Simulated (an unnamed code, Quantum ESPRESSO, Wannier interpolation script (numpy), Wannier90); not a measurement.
# Spin Hall response of ZrPt, part 3 of 3

How well does ZrPt turn a charge current into a spin current?

Quantum ESPRESSO and Wannier90; PBE, plane waves, spinors with spin–orbit coupling; Wannier interpolation.

So far. Step 9 (Sums over the zone): The model follows the run's bands within 1.5 eV of the Fermi energy to 21 meV r.m.s. and 120 meV at worst, inside the 50 and 400 meV that were set as limits. Step 9 (Sums over the zone): On the meshes from coarse to fine the spin Hall component z:xy at 100 K reads -43, 28 and 78 (hbar/e) S/cm. The last step changes it by about 64 %, so the sum is not converged.

## (10) Spin Hall conductivity by postw90

Level of this step: PBE plane-wave DFT on spinors with spin-orbit coupling, PseudoDojo norm-conserving fully relativistic potentials; Wannier interpolation, rigid bands, intrinsic parts (Wannier90).

postw90 gives one component by its own formula, as a check of size and sign.

File w.win:

```
(the same file with)
berry = true
berry_task = shc
shc_method = qiao
berry_kmesh = 12 12 9
shc_alpha = 3
shc_beta = 1
shc_gamma = 2
kubo_adpt_smr = false
kubo_smr_fixed_en_width = 0.02
fermi_energy_min = 17.1016
fermi_energy_max = 19.1016
fermi_energy_step = 0.1
```

Started as:

```console
$ OMP_NUM_THREADS=1 mpirun -n 4 postw90.x w > shc.out
```

Output:

```text
[excerpt: banners, tables of k-points and intermediate centres left out]
                                    SYSTEM
                                    ------
                              Lattice Vectors (Ang)
                    a_1     1.716663  -5.203408   0.000000
                    a_2     1.716663   5.203408   0.000000
                    a_3     0.000000   0.000000   4.282432
                   Unit Cell Volume:      76.50559  (Ang^3)
                        Reciprocal-Space Vectors (Ang^-1)
                    b_1     1.830058  -0.603757   0.000000
                    b_2     1.830058   0.603757  -0.000000
                    b_3    -0.000000   0.000000   1.467200
 *----------------------------------------------------------------------------*
 |   Site       Fractional Coordinate          Cartesian Coordinate (Ang)     |
 +----------------------------------------------------------------------------+
 | zr   1   0.85875   0.14125   0.75000   |    1.71666  -3.73344   3.21182    |
 | zr   2   0.14125   0.85875   0.25000   |    1.71666   3.73344   1.07061    |
 | pt   1   0.59226   0.40774   0.75000   |    1.71666  -0.96018   3.21182    |
 | pt   2   0.40774   0.59226   0.25000   |    1.71666   0.96018   1.07061    |
 *----------------------------------------------------------------------------*
 *-------------------------------- POSTW90 -----------------------------------*
 |  Number of Wannier Functions               :                72             |
 |  Number of electrons per state             :                 1             |
 |  Scissor shift applied to conduction bands :             0.000             |
 |  Number of valence bands                   :       not defined             |
 |  Fermi energy     :      21 steps from   17.102 to   19.102 eV             |
[... cut ...]
 +----------------------------------------------------------------------------+
 | Completeness relation is fully satisfied [Eq. (B1), PRB 56, 12847 (1997)]  |
 +----------------------------------------------------------------------------+
 |                  b_k Vectors (Ang^-1) and Weights (Ang^2)                  |
 |                  ----------------------------------------                  |
 |            No.         b_k(x)      b_k(y)      b_k(z)        w_b           |
 |            ---        --------------------------------     --------        |
 +----------------------------------------------------------------------------+
 |                           b_k Directions (Ang^-1)                          |
 |                           -----------------------                          |
 |            No.           x           y           z                         |
 |            ---        --------------------------------                     |
 +----------------------------------------------------------------------------+
 Reading restart information from file w.chk :
 written on   at 20:30:03 ... done
 Reading overlaps from w.mmn in get_AA_R
 Reading spin matrices from w.spn in get_SS_R : Created
 Reading spin matrices from w.spn in get_SHC_R : Created
 Reading overlaps from w.mmn in get_SHC_R
 Properties calculated in module  b e r r y
   * Spin Hall Conductivity
     Qiao's SHC (Phys.Rev.B 98.214402)
     Fermi energy scan
 Calculation started
 Interpolation grid: 12 12 9
 Using fixed smearing
       fixed smearing width    0.020 eV
 Output data files related to Spin Hall conductivity:
   * w-shc-fermiscan.dat
 All done: postw90 exiting
```

Hardware: 4 MPI ranks of Arm Neoverse V2, shared host.

T = 0 K, mesh [12, 12, 9]. Table of spin Hall conductivity, y:zx by shift of the Fermi energy, zero at the Fermi energy typed for the model:

```tsv
shift of the Fermi energy (eV)	spin Hall conductivity, y:zx ((hbar/e) S/cm)
-1.000	356
-0.900	-242
-0.800	-482
-0.700	-321
-0.600	-142
-0.500	-20.1
-0.400	-109
-0.300	-151
-0.200	-453
-0.100	-247
0.000	-87
0.100	-183
0.200	-94.3
0.300	51.6
0.400	58.3
0.500	50.9
0.600	-5.6
0.700	93.8
0.800	-195
0.900	-161
1.000	63.3
```

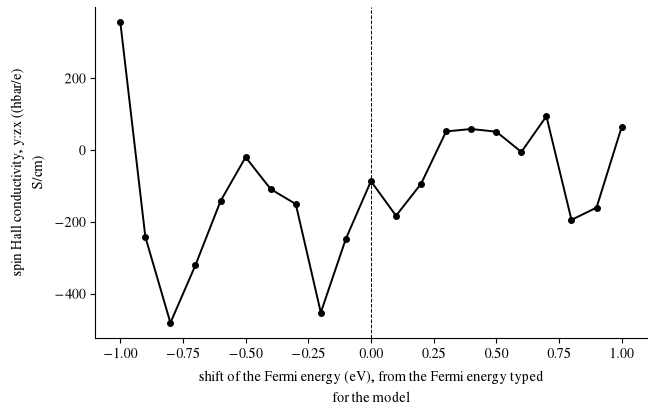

Spin Hall conductivity, y:zx against shift of the Fermi energy.

The scan is centred on the Fermi energy typed for the model. At zero temperature and on this coarse mesh it is a rough check: at zero shift it gives -87, and the dense sum at 100 K gave -230 for this component.

## (11) Results

* spin Hall conductivity z:xy (spin:current,field) at 100 K: 78 (hbar/e) S/cm
* orbital Hall conductivity z:xy at 100 K, atom-centred L of all projected shells: 2676 (hbar/e) S/cm
* Wannier functions: 72, miss along the path 21 meV r.m.s. near the Fermi energy

In words: The spin Hall conductivity z:xy is 78 (hbar/e) S/cm (in doubt, see below). The largest component of the tensor is another one, y:zx with -230 on the last mesh and -134 on the one before. In doubt: the spin Hall value (not converged in the mesh; on the coarsest mesh the averaging over the point group removed a part that isn't small against it). Only the intrinsic part is computed; wherever there are carriers, scattering adds side-jump and skew parts of either sign. The cell comes from a database of computed structures and need not be a phase that has been made.

[Logs and program files are shortened in this print: banners, set-up blocks, solver, clock and traceback lines can be left out without a mark of their own.]

[Logs are printed without paths, hosts, clocks, repeated set-up lines and the standing remarks that a program may print on its own settings, such as how far it seeks lower states.]

[Hosts, paths, dates, database ids (printed as entryN), source tags and the programs' standing remarks are cut or masked in the printed files.]

[Where a cell is said to come from a database of computed structures, the database is the Materials Project.]

[Lattice constants of own cells that a recipe calls measured were typed without a cited source.]

[This study's Quantum ESPRESSO runs used version 7.5.]
